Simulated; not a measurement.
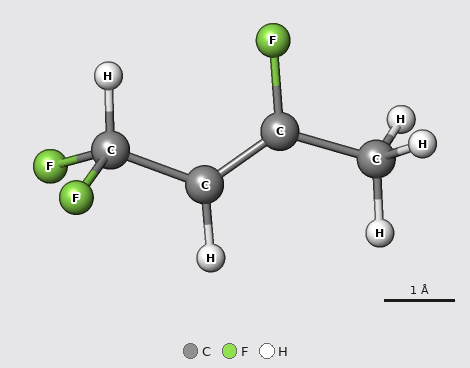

Fig. 1: The starting structure (ball-and-stick view, seen at a tilt).

Run report: C4H5F3, molecular dynamics

System: C4H5F3, SMILES CC(F)=CC(F)F.
Method: RKS PBE/6-31G*.

The geometry comes from this level: PBE0-D4/def2-TZVP.

The input
```yaml
crystal:
  periodic: [false, false, false]
  atoms:
    - {symbol: C, position_ang: [-0.159584, -1.932020, 0.397858]}
    - {symbol: C, position_ang: [0.007785, -0.609046, -0.239068]}
    - {symbol: F, position_ang: [0.195038, -0.705387, -1.566427]}
    - {symbol: C, position_ang: [-0.008982, 0.582810, 0.338945]}
    - {symbol: C, position_ang: [0.169022, 1.857457, -0.392453]}
    - {symbol: F, position_ang: [-0.919598, 2.657838, -0.212984]}
    - {symbol: F, position_ang: [1.234127, 2.542711, 0.111256]}
    - {symbol: H, position_ang: [-1.019408, -2.450899, -0.034092]}
    - {symbol: H, position_ang: [0.723610, -2.550251, 0.216560]}
    - {symbol: H, position_ang: [-0.308086, -1.826985, 1.471186]}
    - {symbol: H, position_ang: [-0.160739, 0.648043, 1.408767]}
    - {symbol: H, position_ang: [0.323914, 1.730528, -1.465548]}
basis:
  gaussian: {orbitals: "6-31G*"}
hamiltonian: {xc: {name: PBE}}
md: {timestep: 2 fs, n_steps: 50, ensemble: nvt_langevin, temperature: 300, initial_velocities: maxwell_boltzmann, friction: 0.01, seed: 756}
```

Launch command:
```bash
dft run in.yaml --threads 4 --pin off --events-out ev --progress --plain --max-ram 11315MiB
```

Output
```
Functional definition: PBE
  name "PBE"
  cite "Perdew, Burke & Ernzerhof, Phys. Rev. Lett. 77, 3865 (1996) doi:10.1103/PhysRevLett.77.3865"
  parent pbe
  parameter kappa = 0.804
  parameter beta = 0.06672455060314922
  exchange = pbe_x(kappa = kappa, mu = beta*pi^2/3)
  correlation = pbe_c(beta = beta)
1260 factors; their error is unknown
mean field evaluation 1: about -12358.9449 eV, gradient 5.7e1 eV
mean field evaluation 2: about -12353.4403 eV, gradient 7.2e1 eV
mean field evaluation 4: about -12366.0094 eV, gradient 5.0e0 eV
mean field evaluation 8: about -12366.0701 eV, gradient 1.9e-1 eV
mean field evaluation 16: about -12365.9700 eV, gradient 5.6e-4 eV
mean field -12365.96997789 eV, -454.4410147320 hartree, gradient 6.1e-5 eV, S^2 0.000000; 0 other end points of the search recorded, 0 dependent functions left out
the calculation of the forces begins
reference -12365.96999708 eV, -454.4410154370 hartree; 28, 28 occupied and 87, 87 virtual orbitals, 1260 factors
md step     0: t =     0.00 fs  T =   275.0 K  F+E_penalty+E_count = -12365.96997789 eV  E_kin = 0.426558 eV  (29 SCF iters)
these checks for a lower state are left out or cut short: starts, cluster_reference, orbital_swaps, neighbouring_geometries, increment
1260 factors; their error is unknown
mean field -12365.86103365 eV, -454.4370111049 hartree, gradient 1.5e-5 eV, S^2 0.000000; 0 other end points of the search recorded, 0 dependent functions left out
the calculation of the forces begins
reference -12365.86105287 eV, -454.4370118112 hartree; 28, 28 occupied and 87, 87 virtual orbitals, 1260 factors
md step     1: t =     2.00 fs  T =   183.7 K  F+E_penalty+E_count = -12365.86103365 eV  E_kin = 0.284913 eV  (32 SCF iters)
[... from here on the SCF iterations and repeated set-up lines of each step are left out, up to the last step ...]
md step     2: t =     4.00 fs  T =   152.3 K  F+E_penalty+E_count = -12365.83360464 eV  E_kin = 0.236213 eV  (32 SCF iters)
md step     3: t =     6.00 fs  T =   118.1 K  F+E_penalty+E_count = -12365.76212826 eV  E_kin = 0.183194 eV  (32 SCF iters)
md step     4: t =     8.00 fs  T =   123.5 K  F+E_penalty+E_count = -12365.75976660 eV  E_kin = 0.191508 eV  (32 SCF iters)
md step     5: t =    10.00 fs  T =   159.3 K  F+E_penalty+E_count = -12365.86028693 eV  E_kin = 0.247083 eV  (32 SCF iters)
md step     6: t =    12.00 fs  T =   133.7 K  F+E_penalty+E_count = -12365.82481718 eV  E_kin = 0.207337 eV  (32 SCF iters)
md step     7: t =    14.00 fs  T =   144.8 K  F+E_penalty+E_count = -12365.84911115 eV  E_kin = 0.224660 eV  (32 SCF iters)
md step     8: t =    16.00 fs  T =   117.6 K  F+E_penalty+E_count = -12365.78362206 eV  E_kin = 0.182438 eV  (32 SCF iters)
md step     9: t =    18.00 fs  T =   113.2 K  F+E_penalty+E_count = -12365.74094338 eV  E_kin = 0.175635 eV  (32 SCF iters)
md step    10: t =    20.00 fs  T =   161.8 K  F+E_penalty+E_count = -12365.82610462 eV  E_kin = 0.250990 eV  (32 SCF iters)
md step    11: t =    22.00 fs  T =   128.4 K  F+E_penalty+E_count = -12365.79531234 eV  E_kin = 0.199230 eV  (32 SCF iters)
md step    12: t =    24.00 fs  T =   162.6 K  F+E_penalty+E_count = -12365.84060512 eV  E_kin = 0.252193 eV  (32 SCF iters)
md step    13: t =    26.00 fs  T =   144.1 K  F+E_penalty+E_count = -12365.84433176 eV  E_kin = 0.223540 eV  (32 SCF iters)
md step    14: t =    28.00 fs  T =   177.7 K  F+E_penalty+E_count = -12365.82533181 eV  E_kin = 0.275659 eV  (32 SCF iters)
md step    15: t =    30.00 fs  T =   210.1 K  F+E_penalty+E_count = -12365.86951760 eV  E_kin = 0.325960 eV  (32 SCF iters)
md step    16: t =    32.00 fs  T =   180.8 K  F+E_penalty+E_count = -12365.84404973 eV  E_kin = 0.280369 eV  (32 SCF iters)
md step    17: t =    34.00 fs  T =   198.1 K  F+E_penalty+E_count = -12365.82751901 eV  E_kin = 0.307330 eV  (32 SCF iters)
md step    18: t =    36.00 fs  T =   173.5 K  F+E_penalty+E_count = -12365.75806729 eV  E_kin = 0.269112 eV  (53 SCF iters)
md step    19: t =    38.00 fs  T =   127.4 K  F+E_penalty+E_count = -12365.70099085 eV  E_kin = 0.197566 eV  (32 SCF iters)
md step    20: t =    40.00 fs  T =   131.3 K  F+E_penalty+E_count = -12365.72113965 eV  E_kin = 0.203725 eV  (32 SCF iters)
md step    21: t =    42.00 fs  T =   181.7 K  F+E_penalty+E_count = -12365.74641103 eV  E_kin = 0.281892 eV  (32 SCF iters)
md step    22: t =    44.00 fs  T =   217.9 K  F+E_penalty+E_count = -12365.80503053 eV  E_kin = 0.338060 eV  (32 SCF iters)
md step    23: t =    46.00 fs  T =   241.6 K  F+E_penalty+E_count = -12365.83827211 eV  E_kin = 0.374754 eV  (32 SCF iters)
md step    24: t =    48.00 fs  T =   212.7 K  F+E_penalty+E_count = -12365.79345205 eV  E_kin = 0.329901 eV  (32 SCF iters)
md step    25: t =    50.00 fs  T =   209.6 K  F+E_penalty+E_count = -12365.77646709 eV  E_kin = 0.325165 eV  (32 SCF iters)
md step    26: t =    52.00 fs  T =   176.9 K  F+E_penalty+E_count = -12365.74005392 eV  E_kin = 0.274372 eV  (32 SCF iters)
md step    27: t =    54.00 fs  T =   191.8 K  F+E_penalty+E_count = -12365.72495679 eV  E_kin = 0.297486 eV  (32 SCF iters)
md step    28: t =    56.00 fs  T =   202.2 K  F+E_penalty+E_count = -12365.77600510 eV  E_kin = 0.313587 eV  (32 SCF iters)
md step    29: t =    58.00 fs  T =   246.1 K  F+E_penalty+E_count = -12365.78869652 eV  E_kin = 0.381704 eV  (32 SCF iters)
md step    30: t =    60.00 fs  T =   244.6 K  F+E_penalty+E_count = -12365.81172092 eV  E_kin = 0.379448 eV  (32 SCF iters)
md step    31: t =    62.00 fs  T =   232.6 K  F+E_penalty+E_count = -12365.81413535 eV  E_kin = 0.360720 eV  (32 SCF iters)
md step    32: t =    64.00 fs  T =   205.7 K  F+E_penalty+E_count = -12365.77908696 eV  E_kin = 0.319089 eV  (32 SCF iters)
md step    33: t =    66.00 fs  T =   209.0 K  F+E_penalty+E_count = -12365.81926249 eV  E_kin = 0.324202 eV  (32 SCF iters)
md step    34: t =    68.00 fs  T =   166.9 K  F+E_penalty+E_count = -12365.79287167 eV  E_kin = 0.258817 eV  (32 SCF iters)
md step    35: t =    70.00 fs  T =   138.0 K  F+E_penalty+E_count = -12365.76331593 eV  E_kin = 0.214052 eV  (32 SCF iters)
md step    36: t =    72.00 fs  T =   133.0 K  F+E_penalty+E_count = -12365.80600186 eV  E_kin = 0.206251 eV  (32 SCF iters)
md step    37: t =    74.00 fs  T =   128.4 K  F+E_penalty+E_count = -12365.76014754 eV  E_kin = 0.199109 eV  (32 SCF iters)
md step    38: t =    76.00 fs  T =   174.6 K  F+E_penalty+E_count = -12365.77095270 eV  E_kin = 0.270887 eV  (32 SCF iters)
md step    39: t =    78.00 fs  T =   197.8 K  F+E_penalty+E_count = -12365.79672686 eV  E_kin = 0.306762 eV  (32 SCF iters)
md step    40: t =    80.00 fs  T =   158.3 K  F+E_penalty+E_count = -12365.75191790 eV  E_kin = 0.245588 eV  (32 SCF iters)
md step    41: t =    82.00 fs  T =   187.7 K  F+E_penalty+E_count = -12365.82263404 eV  E_kin = 0.291150 eV  (32 SCF iters)
md step    42: t =    84.00 fs  T =   145.8 K  F+E_penalty+E_count = -12365.76411829 eV  E_kin = 0.226139 eV  (32 SCF iters)
md step    43: t =    86.00 fs  T =   143.1 K  F+E_penalty+E_count = -12365.77402251 eV  E_kin = 0.221956 eV  (33 SCF iters)
md step    44: t =    88.00 fs  T =   143.3 K  F+E_penalty+E_count = -12365.78536154 eV  E_kin = 0.222236 eV  (32 SCF iters)
md step    45: t =    90.00 fs  T =   105.8 K  F+E_penalty+E_count = -12365.67893279 eV  E_kin = 0.164126 eV  (32 SCF iters)
md step    46: t =    92.00 fs  T =   186.9 K  F+E_penalty+E_count = -12365.79368592 eV  E_kin = 0.289829 eV  (32 SCF iters)
md step    47: t =    94.00 fs  T =   183.0 K  F+E_penalty+E_count = -12365.72774095 eV  E_kin = 0.283894 eV  (32 SCF iters)
md step    48: t =    96.00 fs  T =   169.7 K  F+E_penalty+E_count = -12365.69899815 eV  E_kin = 0.263174 eV  (32 SCF iters)
md step    49: t =    98.00 fs  T =   175.2 K  F+E_penalty+E_count = -12365.76976099 eV  E_kin = 0.271773 eV  (32 SCF iters)
these checks for a lower state are left out or cut short: starts, cluster_reference, orbital_swaps, neighbouring_geometries, increment
1260 factors; their error is unknown
mean field -12365.65554471 eV, -454.4294595259 hartree, gradient 1.0e-5 eV, S^2 0.000000; 0 other end points of the search recorded, 0 dependent functions left out
the calculation of the forces begins
reference -12365.65556456 eV, -454.4294602551 hartree; 28, 28 occupied and 87, 87 virtual orbitals, 1260 factors
1260 factors; their error is unknown
mean field evaluation 416: about -12365.6555 eV, gradient 6.5e-2 eV
mean field -12365.65554471 eV, -454.4294595259 hartree, gradient 9.8e-6 eV, S^2 0.000000; 1 other end points of the search recorded, 0 dependent functions left out
the calculation of the forces begins
reference -12365.65556456 eV, -454.4294602551 hartree; 28, 28 occupied and 87, 87 virtual orbitals, 1260 factors
md step    50: t =   100.00 fs  T =   124.1 K  F+E_penalty+E_count = -12365.65554471 eV  E_kin = 0.192445 eV  (52 SCF iters)
```

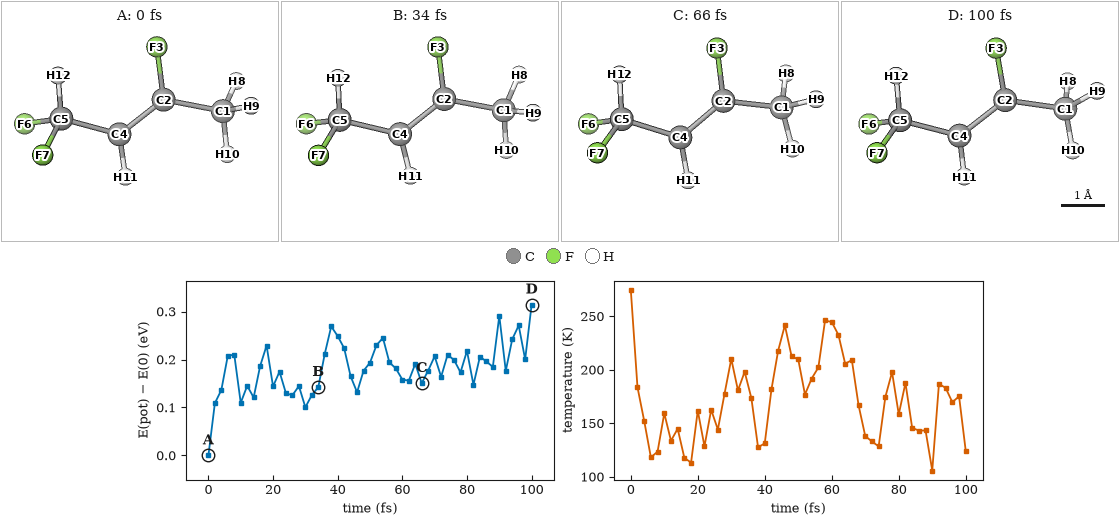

Fig. 2: Frames of the molecular dynamics (ball-and-stick, seen at a tilt) above the curves, on which the letters mark them. The trajectory kept here has 51 frames over 100 fs. The temperature starts at 275 K, ranges from 106 to 275 K and averages 176 K over the second half. The potential energy ends 0.314 eV above its first value. After an unweighted best fit of the last frame on the first, the root-mean-square displacement is 0.16 Å, and H9 has moved furthest (0.28 Å).

```
Total energy: -12365.65556456 eV, -454.4294602551 hartree
Atom 0 at    -0.271405    -2.089725     0.238370 Å, force    -0.622534     0.572059    -2.942705 eV/Å
Atom 1 at    -0.071621    -0.702818    -0.375144 Å, force     0.647037     1.064624     0.501770 eV/Å
Atom 2 at    -0.107290    -0.686158    -1.736029 Å, force    -0.243270    -0.581842    -0.111650 eV/Å
Atom 3 at     0.131707     0.510748     0.216651 Å, force     0.115915    -1.147587    -1.610101 eV/Å
Atom 4 at     0.131446     1.840488    -0.469680 Å, force     0.219744    -1.012357    -2.197663 eV/Å
Atom 5 at    -0.963677     2.499309    -0.001694 Å, force    -0.162754     0.938019     0.392103 eV/Å
Atom 6 at     1.287288     2.584419    -0.302707 Å, force    -0.316226    -0.043284     0.797126 eV/Å
Atom 7 at    -1.347758    -2.320523     0.059983 Å, force     0.247653    -0.235401    -0.048848 eV/Å
Atom 8 at     0.331227    -2.853775    -0.354114 Å, force    -0.418547     0.670730     0.915307 eV/Å
Atom 9 at    -0.153415    -2.097497     1.288386 Å, force     0.665849    -0.081061     1.468601 eV/Å
Atom 10 at     0.204932     0.554625     1.255175 Å, force     0.087534     0.022977     2.104527 eV/Å
Atom 11 at     0.046612     1.762950    -1.593532 Å, force    -0.220403    -0.166877     0.731534 eV/Å
Dipole moment:    -0.092687    -0.559274     0.149183 e Å
```

Trajectory as extended XYZ (Å, eV, eV/Å), 8 of the 51 frames kept, from step=0 to step=50
```
12
Properties=species:S:1:pos:R:3:forces:R:3 step=0 time_fs=0.0 energy=-12365.96998 temperature=275.0
C    -0.1596   -1.9320    0.3979   -0.0025  -0.0069   0.0218
C     0.0078   -0.6090   -0.2391   -0.0419  -0.5069   0.0792
F     0.1950   -0.7054   -1.5664    0.1198  -0.0728  -0.8501
C    -0.0090    0.5828    0.3389   -0.0062   0.6198   0.2998
C     0.1690    1.8575   -0.3925    0.0053  -0.2616  -0.1288
F    -0.9196    2.6578   -0.2130   -0.7417   0.4385   0.0947
F     1.2341    2.5427    0.1113    0.7233   0.3593   0.3164
H    -1.0194   -2.4509   -0.0341   -0.2854  -0.2246  -0.1224
H     0.7236   -2.5503    0.2166    0.2810  -0.2578  -0.0394
H    -0.3081   -1.8270    1.4712   -0.0562  -0.0171   0.3859
H    -0.1607    0.6480    1.4088   -0.0511   0.0615   0.3695
H     0.3239    1.7305   -1.4655    0.0555  -0.1315  -0.4266
12
Properties=species:S:1:pos:R:3:forces:R:3 step=7 time_fs=14.0 energy=-12365.84911 temperature=144.8
C    -0.1793   -1.9592    0.4200   -0.5449   0.1715   1.0744
C    -0.0182   -0.5998   -0.2313   -0.0694  -1.2293  -0.2368
F     0.1613   -0.7128   -1.5984   -0.1152   0.1193   0.6713
C     0.0303    0.6064    0.3425    0.2006  -0.1631   0.3052
C     0.2029    1.8464   -0.4378   -0.9335   0.8283   1.2019
F    -0.9160    2.6241   -0.1662   -0.6046   0.1517  -0.3345
F     1.2187    2.6055    0.0702    0.9570  -0.0606  -0.1608
H    -0.9484   -2.6233   -0.0477    0.3350   0.5300  -0.0886
H     0.7754   -2.5025    0.4097    0.1876  -0.1139  -0.1971
H    -0.4653   -1.8791    1.5206    0.2521   0.1990  -1.0608
H    -0.0880    0.7573    1.4330    0.0024  -0.2673  -0.4841
H     0.2746    1.7421   -1.5109    0.3328  -0.1657  -0.6902
12
Properties=species:S:1:pos:R:3:forces:R:3 step=14 time_fs=28.0 energy=-12365.82533 temperature=177.7
C    -0.1803   -1.9598    0.4279    0.7716  -0.3712  -1.2541
C    -0.0214   -0.6479   -0.2400    0.9032   1.0682  -0.2049
F     0.1307   -0.7411   -1.5948   -0.0990  -0.2075   0.0012
C     0.0728    0.5806    0.3134   -0.3245   0.1777   0.6035
C     0.1615    1.8785   -0.4392    1.1061  -0.5038  -0.7435
F    -0.9724    2.6037   -0.1600    0.1165   0.1245  -0.3881
F     1.2567    2.6447    0.0015   -0.6474  -0.4330  -0.0189
H    -0.9254   -2.4888   -0.1875   -0.2395  -0.3534   0.3983
H     0.7674   -2.5875    0.3884   -0.7357   0.6333   0.1486
H    -0.5021   -1.7737    1.4364   -0.2960  -0.3082   0.8393
H    -0.0708    0.7043    1.4088    0.1347  -0.1911  -0.5181
H     0.3489    1.7156   -1.5612   -0.6902   0.3644   1.1367
12
Properties=species:S:1:pos:R:3:forces:R:3 step=21 time_fs=42.0 energy=-12365.74641 temperature=181.7
C    -0.2336   -1.9649    0.3834    0.2335   0.5545   1.4915
C     0.0302   -0.6467   -0.2808   -0.8579   0.8520   0.9284
F     0.0788   -0.7481   -1.6111    0.1417  -0.1977  -1.0064
C     0.1096    0.5762    0.3002    0.1985  -0.6612  -0.4733
C     0.1686    1.8768   -0.4191   -0.4094   0.3852  -0.7385
F    -1.0345    2.5841   -0.1849    0.9882  -0.0172   0.5743
F     1.2890    2.6538   -0.0865   -1.0808  -0.4293   0.2212
H    -1.0431   -2.5397   -0.0442   -0.5532  -0.1068  -0.6684
H     0.6624   -2.5554    0.3011    0.7674  -0.7834  -0.1479
H    -0.4602   -1.9156    1.4889    0.2401   0.4237  -0.8173
H     0.0670    0.5608    1.3699   -0.0838   0.3342   0.8538
H     0.1544    1.7894   -1.5110    0.4159  -0.3542  -0.2174
12
Properties=species:S:1:pos:R:3:forces:R:3 step=29 time_fs=58.0 energy=-12365.78870 temperature=246.1
C    -0.2486   -1.9780    0.3039   -0.1520  -0.0192  -0.6319
C     0.0143   -0.6242   -0.2917    0.1018  -0.3474   0.4913
F     0.0102   -0.7442   -1.6641    0.1306   0.6731   0.4295
C     0.1450    0.5743    0.3440   -0.1394   0.0720  -1.3412
C     0.1363    1.8538   -0.5040    0.3077  -1.1941   0.3683
F    -0.9977    2.5430   -0.1446   -0.0493   0.3646  -0.2714
F     1.2279    2.6355   -0.1721   -0.2275   0.0058  -0.2405
H    -1.2354   -2.3113   -0.0841    0.2590  -0.1356  -0.0919
H     0.5096   -2.7806    0.0828   -0.3772   0.7004   0.0539
H    -0.3913   -1.8574    1.3609    0.1425  -0.1202   1.0694
H     0.1227    0.7178    1.4512    0.0237  -0.3714  -0.8203
H     0.1382    1.6379   -1.6210   -0.0199   0.3721   0.9846
12
Properties=species:S:1:pos:R:3:forces:R:3 step=36 time_fs=72.0 energy=-12365.80600 temperature=133.0
C    -0.2918   -1.9786    0.2560    0.9832  -0.2386   1.1068
C    -0.0092   -0.6536   -0.3149   -0.3737  -0.4783  -0.6588
F    -0.0518   -0.7113   -1.6589    0.0535  -0.2203  -1.1039
C     0.1635    0.5292    0.2391   -0.0680   0.4387   0.9945
C     0.1134    1.7917   -0.4948    0.5596   0.6362  -1.0739
F    -0.9439    2.5405   -0.0978   -1.3269   0.2241   0.3382
F     1.1810    2.6213   -0.2514    0.8957  -0.1412   0.1278
H    -1.2440   -2.3176   -0.1187   -0.8766  -0.2771  -0.1251
H     0.4535   -2.6937   -0.1328    0.0702  -0.1353   0.1755
H    -0.2790   -1.9817    1.3782   -0.0367  -0.0314  -0.7152
H     0.1060    0.5638    1.3066    0.1384   0.2335   0.9305
H     0.0523    1.6377   -1.5880   -0.0185  -0.0102   0.0036
12
Properties=species:S:1:pos:R:3:forces:R:3 step=43 time_fs=86.0 energy=-12365.77402 temperature=143.1
C    -0.3208   -2.0582    0.2313   -0.2774   0.6390   1.5025
C    -0.0757   -0.6834   -0.3306   -0.0017  -0.2561  -0.6008
F    -0.0881   -0.6956   -1.7108   -0.1347  -0.1173   0.2460
C     0.1536    0.5079    0.2520    0.0233   1.0831   0.5594
C     0.1369    1.8174   -0.5596   -0.2718  -0.0142   2.5475
F    -0.9603    2.5402   -0.0396    0.4480  -0.3252  -0.6097
F     1.2392    2.6243   -0.2820   -0.3730  -0.7021  -0.4118
H    -1.3450   -2.4731    0.0239    0.5699   0.4517  -0.0280
H     0.4171   -2.7842   -0.1004    0.3419  -0.2677  -0.4718
H    -0.1833   -1.9919    1.3503   -0.3079  -0.1031  -0.7037
H     0.1927    0.6784    1.3732   -0.0751  -0.4651  -1.2467
H     0.0042    1.6739   -1.6191    0.0585   0.0771  -0.7829
12
Properties=species:S:1:pos:R:3:forces:R:3 step=50 time_fs=100.0 energy=-12365.65554 temperature=124.1
C    -0.2714   -2.0897    0.2384   -0.6225   0.5721  -2.9427
C    -0.0716   -0.7028   -0.3751    0.6470   1.0646   0.5018
F    -0.1073   -0.6862   -1.7360   -0.2433  -0.5818  -0.1116
C     0.1317    0.5107    0.2167    0.1159  -1.1476  -1.6101
C     0.1314    1.8405   -0.4697    0.2197  -1.0124  -2.1977
F    -0.9637    2.4993   -0.0017   -0.1628   0.9380   0.3921
F     1.2873    2.5844   -0.3027   -0.3162  -0.0433   0.7971
H    -1.3478   -2.3205    0.0600    0.2477  -0.2354  -0.0488
H     0.3312   -2.8538   -0.3541   -0.4185   0.6707   0.9153
H    -0.1534   -2.0975    1.2884    0.6658  -0.0811   1.4686
H     0.2049    0.5546    1.2552    0.0875   0.0230   2.1045
H     0.0466    1.7630   -1.5935   -0.2204  -0.1669   0.7315
```

Results in brief

```tsv
quantity	value
outcome	finished
mean temperature over the second half	176 K
trajectory	50 steps, 100 fs
ensemble	nvt_langevin
temperature in the input	300 K
time step	2 fs
potential energy (last step)	−12365.6556 eV
SCF solution under orbital rotations (last step)	stable
largest force (length of the vector) (last step)	3.062 eV/Å
dipole moment (last step)	2.82 D
hardware	4 threads of Arm Neoverse V2, 23 GiB of memory available, shared host
wall time	60 s (CPU time 3.8 min)
peak memory	0.62 GiB
```

Remarks

So short a trajectory is not equilibrated. The logged temperature at the start can lie below the typed one, since it is counted over all degrees of freedom. The temperature stays far from the 300 K of the thermostat over the second half: the run isn't equilibrated.
